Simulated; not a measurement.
**Two runs on CdGa$_{2}$O$_{3}$**

System: CdGa$_{2}$O$_{3}$ (P4/mmm, 6 atoms in the cell).
Method of run 1: DFT PBE, scalar-relativistic, plane waves, PAW, spin-polarised.

The structure was made by a generator, so it may or may not be a known phase. Text and figures count atoms from 1; the logs count them from 0 in places.

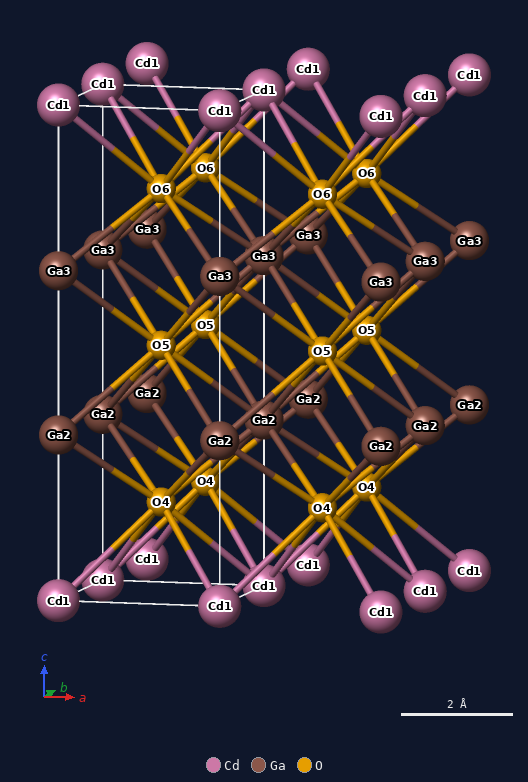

**Figure 1.** The structure (ball-and-stick view of the cell of the calculation, repeated 2 × 2 × 1, seen slightly off an axis; atoms are numbered from 1 in the order of the input).

### The input, run 1
```yaml
crystal:
  lattice:
    - [3.02729897, 0.0, 0.0]
    - [0.0, 3.02729897, 0.0]
    - [0.0, 0.0, 9.05074067]
  atoms:
    - { symbol: Cd, position: [0.0, 0.0, 0.0] }
    - { symbol: Ga, position: [0.0, 0.0, 0.33426499] }
    - { symbol: Ga, position: [0.0, 0.0, 0.66573501] }
    - { symbol: O, position: [0.5, 0.5, 0.183745], spin: 1.0 }
    - { symbol: O, position: [0.5, 0.5, 0.5], spin: 1.0 }
    - { symbol: O, position: [0.5, 0.5, 0.816255], spin: 1.0 }
basis:
  ecutwfc: 420
kpoints:
  mp_grid: { grid: [6, 6, 2] }
hamiltonian:
  xc: pbe
scf:
  occupations: { method: gaussian, width: 0.1 }
  lower_state_search: "off"
output:
  forces: true
  stress: true
  eigenvalues: true
  populations: true
magnetization:
  spin_polarized: true
```

Command:
```bash
dft run input.yaml --threads 1 --pin off --max-ram 2560MiB --backend cpu --events-out ev --progress --plain --runs-dir out
```

Hardware: 1 thread of Intel Xeon @ 2.70GHz, 189 GiB of memory available, shared host.

### Output, shortened to warnings, some set-up lines, iterations and results (run 1)
```
WARN: the starting moments were not kept: the SCF closed with an absolute magnetisation of 2.4e-5 μB, where they sum to 3 μB in size (3 sites). That is at most 0.1 of that sum. Measured as dr2_m measures the in/out step, that magnetisation stands 1.2e-10 eV from none, at or under the dr2_threshold of 1.0e-7 eV: it is no larger than a step whose dr2_m would equal this threshold. The system may …
Basis set: ecut = 420 eV, 1599 PW (Γ), exchange–correlation on 48×48×128 points (8 copies of the dense FFT grid, shifted against one another)
Symmetry: 16 space group operations
k-points: 20 of 72
Initial density: superposition of atomic densities (chi_scale 0.1, normalization cell, long waves 39 % of neutral atoms (reshape's long-wave potential 1.39 eV rms, cloud 2.10 Å wide))
[...]
SCF iter   1: F=—  HF=-17519.105332 eV  |F-HF|=—  |Δ(HF+E_count)|=         —  Δρ=8.07e-2 (↑8.07e-2 ↓5.27e-2)  dr2=2.04e1  dr2_m=8.04e-1  M=1.200 μB ∫|m|=1.428 μB  β_m=0.30  …
SCF iter   2: F=—  HF=-17517.473721 eV  |F-HF|=—  |Δ(HF+E_count)|=    1.63e0  Δρ=4.62e-2 (↑4.62e-2 ↓3.61e-2)  dr2=2.87e0  dr2_m=7.70e-1  M=0.787 μB ∫|m|=1.001 μB  β_m=0.30  …
SCF iter   3: F=—  HF=-17517.258239 eV  |F-HF|=—  |Δ(HF+E_count)|=   2.15e-1  Δρ=3.07e-2 (↑3.07e-2 ↓2.90e-2)  dr2=1.61e0  dr2_m=5.35e-1  M=0.559 μB ∫|m|=0.803 μB  β_m=0.30  …
SCF iter   4: F=—  HF=-17517.213273 eV  |F-HF|=—  |Δ(HF+E_count)|=   4.50e-2  Δρ=2.36e-2 (↑2.04e-2 ↓2.36e-2)  dr2=7.52e-1  dr2_m=3.28e-1  M=0.492 μB ∫|m|=0.697 μB  β_m=0.30  …
SCF iter   5: F=—  HF=-17517.212141 eV  |F-HF|=—  |Δ(HF+E_count)|=   1.13e-3  Δρ=1.70e-2 (↑1.64e-2 ↓1.70e-2)  dr2=1.43e-1  dr2_m=1.99e-1  M=0.462 μB ∫|m|=0.628 μB  β_m=0.30  …
[... 10 lines ...]
SCF iter  16: F=-17517.305716 eV  HF=-17517.305716 eV  |F-HF|=2.71e-8  |Δ(HF+E_count)|=   1.32e-8  Δρ=3.50e-6 (↑3.50e-6 ↓2.58e-6)  dr2=3.38e-8  dr2_m=3.10e-9  M=0.000 μB …
SCF iter  17: F=-17517.305716 eV  HF=-17517.305716 eV  |F-HF|=1.11e-8  |Δ(HF+E_count)|=   3.71e-9  Δρ=1.38e-6 (↑1.22e-6 ↓1.38e-6)  dr2=1.20e-8  dr2_m=4.45e-10  M=0.000 μB …
SCF iter  18: F=-17517.305716 eV  HF=-17517.305716 eV  |F-HF|=1.50e-9  |Δ(HF+E_count)|=  2.87e-10  Δρ=6.49e-7 (↑5.03e-7 ↓6.49e-7)  dr2=1.76e-9  dr2_m=1.87e-10  M=0.000 μB …
SCF iter  19: F=-17517.305716 eV  HF=-17517.305716 eV  |F-HF|=1.64e-9  |Δ(HF+E_count)|=  3.09e-10  Δρ=5.12e-7 (↑4.38e-7 ↓5.12e-7)  dr2=1.71e-9  dr2_m=4.23e-11  M=0.000 μB …
SCF 1 converged in 19 iterations: F = -17517.305716 eV  dr2 = 1.71e-9
SCF converged after 19 iterations
Magnetization: 0.0000 μB (32.0000 up, 32.0000 down)
Absolute magnetization: 0.0000 μB (∫|ρ↑−ρ↓|, with the PAW one-centre terms)
Spin contamination: 0.0000 ħ² per cell (⟨S²⟩ above its minimum at these occupations)
Per-site moments (μB) at R_I (Å): [(-2.528847215463666e-7, 1.118166664993393), (2.6792230164083374e-6, 1.0466595728235226), (2.679223016415118e-6, 1.0466595728235224), (3.5985256342621346e-6, 1.0466595728235226), (6.454676818248139e-6, 1.0782235004835097), (3.598525634256698e-6, 1.0466595728235224)]
Free energy (F): -17517.305716 eV
Harris-Foulkes:  -17517.305716 eV  (|F-HF|=1.64e-9)
Internal energy: -17517.284340 eV  (E = F + TS)
E sigma→0 (E₀):  -17517.295028 eV
Entropy (-TS):   -0.021375 eV (-3.563 meV/atom)
Fermi energy:    9.440317 eV
--- Per-component energies (eV) ---
  E_band       = -530.163995
  E_kinetic    = 1239.638900
  E_local      = -7544.661525  (includes V_loc(G=0)·N_el)
  E_nonlocal   = 1029.454328
  E_hartree    = 3412.559398
  E_xc         = -529.018676
  E_vxc        = -609.955109  (∫ρ·V_xc dr)
  E_paw        = -8533.661248  (= ΣΔE_a)
  E_vpaw       = -1469.767145  (= ΣTr[D̂ρ^β])
  E_aug_tail   = 0.006715  (compensation charges beyond the density's cutoff)
  E_ewald      = -6591.602231
  E_smearing   = -0.021375  (= −TS)
  E_closure    = 0.000000  (closes the sum)
  Σ components = -17517.305716   (vs F -17517.305716, Δ=0.00e0)
--- Forces (eV/Å), atoms counted from 1 ---
  atom   1  Cd     0.00000000     0.00000000     0.00000000
  atom   2  Ga    -0.00000000     0.00000000     0.11713806
  atom   3  Ga     0.00000000     0.00000000    -0.11713806
  atom   4  O      0.00000000     0.00000000    -0.34691733
  atom   5  O      0.00000000    -0.00000000     0.00000000
  atom   6  O     -0.00000000     0.00000000     0.34691733
  max |Σ_I F_I| component: 3.94e-28 eV/Å
--- Stress (GPa, compression-positive) ---
      -13.376577       0.000000      -0.000000
        0.000000     -13.376577       0.000000
       -0.000000       0.000000     -12.779487
  P = ⅓ Tr σ = -13.1775 GPa (-131.775 kbar)
--- Löwdin populations: 6 sites ---
  site symbol       q [e]    m [muB]
     0     Cd     18.7044    -0.0000
     1     Ga     12.4966     0.0000
     2     Ga     12.4966     0.0000
     3      O      6.7484     0.0000
     4      O      6.5174     0.0000
     5      O      6.7484     0.0000
  spilling = 0.004500 (of n_electrons = 64.000000)
```

For run 2 the input was changed thus:
```diff
-    - [3.02729897, 0.0, 0.0]
-    - [0.0, 3.02729897, 0.0]
-    - [0.0, 0.0, 9.05074067]
+    - [2.8738993493, 0.0, 0.0]
+    - [0.0, 2.8738993493, 0.0]
+    - [0.0, 0.0, 8.5851252448]
-    - { symbol: Ga, position: [0.0, 0.0, 0.33426499] }
-    - { symbol: Ga, position: [0.0, 0.0, 0.66573501] }
-    - { symbol: O, position: [0.5, 0.5, 0.183745], spin: 1.0 }
+    - { symbol: Ga, position: [0.0, 0.0, 0.3363646465] }
+    - { symbol: Ga, position: [0.0, 0.0, 0.6636353535] }
+    - { symbol: O, position: [0.5, 0.5, 0.1760638454], spin: 1.0 }
-    - { symbol: O, position: [0.5, 0.5, 0.816255], spin: 1.0 }
+    - { symbol: O, position: [0.5, 0.5, 0.8239361546], spin: 1.0 }
```

Predict how the results change.

With the same functional and potentials, run 2 lies 101.1 meV per atom lower. The pressure goes from −13.18 to 0.14 GPa. The largest force goes from 0.347 to 0.012 eV/Å. The volume per atom goes from 13.82 to 11.82 Å³. The SCF takes 18 iterations against 19. The plane waves at Γ go from 1599 to 1385.

### Output, shortened to warnings, some set-up lines, iterations and results (run 2)
```
WARN: the starting moments were not kept: the SCF closed with an absolute magnetisation of 1.1e-5 μB, where they sum to 3 μB in size (3 sites). That is at most 0.1 of that sum. Measured as dr2_m measures the in/out step, that magnetisation stands 2.9e-11 eV from none, at or under the dr2_threshold of 1.0e-7 eV: it is no larger than a step whose dr2_m would equal this threshold. The system may …
Basis set: ecut = 420 eV, 1385 PW (Γ), exchange–correlation on 40×40×120 points (8 copies of the dense FFT grid, shifted against one another)
Symmetry: 16 space group operations
k-points: 20 of 72
Initial density: superposition of atomic densities (chi_scale 0.1, normalization cell, long waves 19 % of neutral atoms (reshape's long-wave potential 1.19 eV rms, cloud 2.10 Å wide))
[...]
SCF iter   1: F=—  HF=-17519.261811 eV  |F-HF|=—  |Δ(HF+E_count)|=         —  Δρ=8.52e-2 (↑8.52e-2 ↓4.80e-2)  dr2=1.20e1  dr2_m=1.28e0  M=0.688 μB ∫|m|=0.961 μB  β_m=0.30  …
SCF iter   2: F=—  HF=-17518.202609 eV  |F-HF|=—  |Δ(HF+E_count)|=    1.06e0  Δρ=5.14e-2 (↑5.14e-2 ↓3.73e-2)  dr2=3.78e0  dr2_m=8.73e-1  M=0.475 μB ∫|m|=0.750 μB  β_m=0.30  …
SCF iter   3: F=—  HF=-17517.902465 eV  |F-HF|=—  |Δ(HF+E_count)|=   3.00e-1  Δρ=3.12e-2 (↑2.87e-2 ↓3.12e-2)  dr2=1.47e0  dr2_m=4.98e-1  M=0.457 μB ∫|m|=0.670 μB  β_m=0.30  …
SCF iter   4: F=—  HF=-17517.844210 eV  |F-HF|=—  |Δ(HF+E_count)|=   5.83e-2  Δρ=2.46e-2 (↑1.94e-2 ↓2.46e-2)  dr2=5.51e-1  dr2_m=2.90e-1  M=0.438 μB ∫|m|=0.603 μB  β_m=0.30  …
SCF iter   5: F=—  HF=-17517.837615 eV  |F-HF|=—  |Δ(HF+E_count)|=   6.59e-3  Δρ=1.87e-2 (↑1.87e-2 ↓1.57e-2)  dr2=1.12e-1  dr2_m=1.81e-1  M=0.396 μB ∫|m|=0.532 μB  β_m=0.30  …
[... 9 lines ...]
SCF iter  15: F=—  HF=-17517.912503 eV  |F-HF|=—  |Δ(HF+E_count)|=   3.39e-6  Δρ=1.83e-5 (↑1.83e-5 ↓1.44e-5)  dr2=2.35e-7  dr2_m=1.28e-7  M=0.002 μB ∫|m|=0.002 μB  β_m=0.89  …
SCF iter  16: F=-17517.912503 eV  HF=-17517.912503 eV  |F-HF|=7.00e-8  |Δ(HF+E_count)|=   2.59e-7  Δρ=7.29e-6 (↑7.09e-6 ↓7.29e-6)  dr2=8.20e-8  dr2_m=7.76e-9  M=0.000 μB …
SCF iter  17: F=-17517.912503 eV  HF=-17517.912503 eV  |F-HF|=5.97e-10  |Δ(HF+E_count)|=   6.64e-9  Δρ=1.43e-6 (↑8.66e-7 ↓1.43e-6)  dr2=1.60e-9  dr2_m=6.13e-10  M=-0.000 μB …
SCF iter  18: F=-17517.912503 eV  HF=-17517.912503 eV  |F-HF|=1.09e-10  |Δ(HF+E_count)|=  5.42e-10  Δρ=3.68e-7 (↑3.68e-7 ↓2.98e-7)  dr2=2.03e-10  dr2_m=2.69e-11  M=-0.000 μB …
SCF 1 converged in 18 iterations: F = -17517.912503 eV  dr2 = 2.03e-10
SCF converged after 18 iterations
Magnetization: -0.0000 μB (32.0000 up, 32.0000 down)
Absolute magnetization: 0.0000 μB (∫|ρ↑−ρ↓|, with the PAW one-centre terms)
Spin contamination: 0.0000 ħ² per cell (⟨S²⟩ above its minimum at these occupations)
Per-site moments (μB) at R_I (Å): [(1.5058068972697157e-8, 1.0447226975363262), (-1.3340806415491349e-6, 1.0123981987337853), (-1.3340806415711402e-6, 1.0123981987337853), (-1.4737510484571666e-6, 1.0123981987337853), (-2.842690521828167e-6, 1.0190667089468115), (-1.4737510484586311e-6, …
Free energy (F): -17517.912503 eV
Harris-Foulkes:  -17517.912503 eV  (|F-HF|=1.09e-10)
Internal energy: -17517.893374 eV  (E = F + TS)
E sigma→0 (E₀):  -17517.902939 eV
Entropy (-TS):   -0.019128 eV (-3.188 meV/atom)
Fermi energy:    12.229314 eV
--- Per-component energies (eV) ---
  E_band       = -383.585669
  E_kinetic    = 1252.316177
  E_local      = -7023.293169  (includes V_loc(G=0)·N_el)
  E_nonlocal   = 1030.620047
  E_hartree    = 3222.456498
  E_xc         = -534.038246
  E_vxc        = -616.949102  (∫ρ·V_xc dr)
  E_paw        = -8534.953732  (= ΣΔE_a)
  E_vpaw       = -1471.198403  (= ΣTr[D̂ρ^β])
  E_aug_tail   = 0.006640  (compensation charges beyond the density's cutoff)
  E_ewald      = -6931.007589
  E_smearing   = -0.019128  (= −TS)
  E_closure    = -0.000000  (closes the sum)
  Σ components = -17517.912503   (vs F -17517.912503, Δ=0.00e0)
--- Forces (eV/Å), atoms counted from 1 ---
  atom   1  Cd    -0.00000000    -0.00000000     0.00000000
  atom   2  Ga     0.00000000     0.00000000    -0.00455470
  atom   3  Ga     0.00000000     0.00000000     0.00455470
  atom   4  O      0.00000000     0.00000000     0.01153858
  atom   5  O      0.00000000     0.00000000     0.00000000
  atom   6  O      0.00000000     0.00000000    -0.01153858
  max |Σ_I F_I| component: 4.34e-30 eV/Å
--- Stress (GPa, compression-positive) ---
        0.130794       0.000000       0.000000
        0.000000       0.130794       0.000000
        0.000000       0.000000       0.149677
  P = ⅓ Tr σ = 0.1371 GPa (1.371 kbar)
--- Löwdin populations: 6 sites ---
  site symbol       q [e]    m [muB]
     0     Cd     18.6184     0.0000
     1     Ga     12.4837    -0.0000
     2     Ga     12.4837    -0.0000
     3      O      6.7934    -0.0000
     4      O      6.5351    -0.0000
     5      O      6.7934    -0.0000
  spilling = 0.004568 (of n_electrons = 64.000000)
```

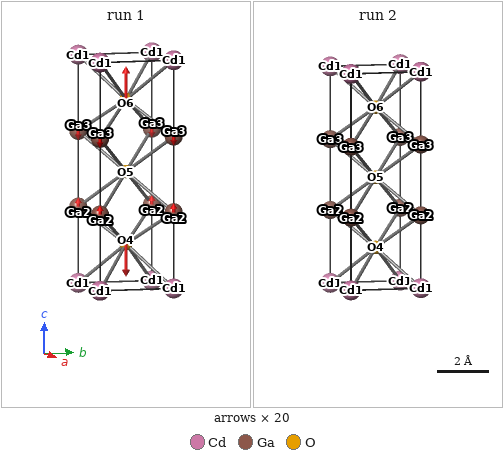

**Figure 2.** The two input geometries at one scale (ball-and-stick view of the cell of the calculation, seen slightly off an axis). The red arrows on the first give the shifts of the atoms relative to the cell, with their mean removed, magnified 20 times. The largest moves relative to the cell, 0.066 Å, are those of O4 and O6. By element the largest moves are O 0.066 Å, Ga 0.018 Å. Cd stays in place. (The mean shift of all atoms is removed.) Cell: a = b 3.027 → 2.874 Å (−5.1 %), c 9.051 → 8.585 Å (−5.1 %). Volume −14.5 %. Among the contacts that change: Cd1–O4 2.711 → 2.533 Å, Ga2–O5 2.614 → 2.470 Å, Ga2–O4 2.537 → 2.454 Å.

### The two runs side by side

| quantity | run 1 | run 2 |
| --- | --- | --- |
| outcome | converged | converged |
| free energy per atom (eV) | −2919.5510 | −2919.6521 |
| energy per atom, smearing taken to zero (eV) | −2919.5492 | −2919.6505 |
| gap on the mesh (eV) | 0.00 | 0.00 |
| net moment of the cell (μB) | 0.00 | 0.00 |
| absolute moment of the cell (μB) | 0.00 | 0.00 |
| pressure (GPa) | −13.18 | 0.14 |
| volume per atom (Å³) | 13.82 | 11.82 |
| largest force (eV/Å) | 0.347 | 0.012 |
| SCF iterations | 19 | 18 |
| irreducible k-points | 20 | 20 |
| plane waves at Γ | 1599 | 1385 |
| wall time (shared host) | 19 s | 16 s |

For both runs: Warnings: some starting moments were not kept. For run 1: The cell is under a tension of 13.2 GPa at this level, so it is not at its equilibrium volume.
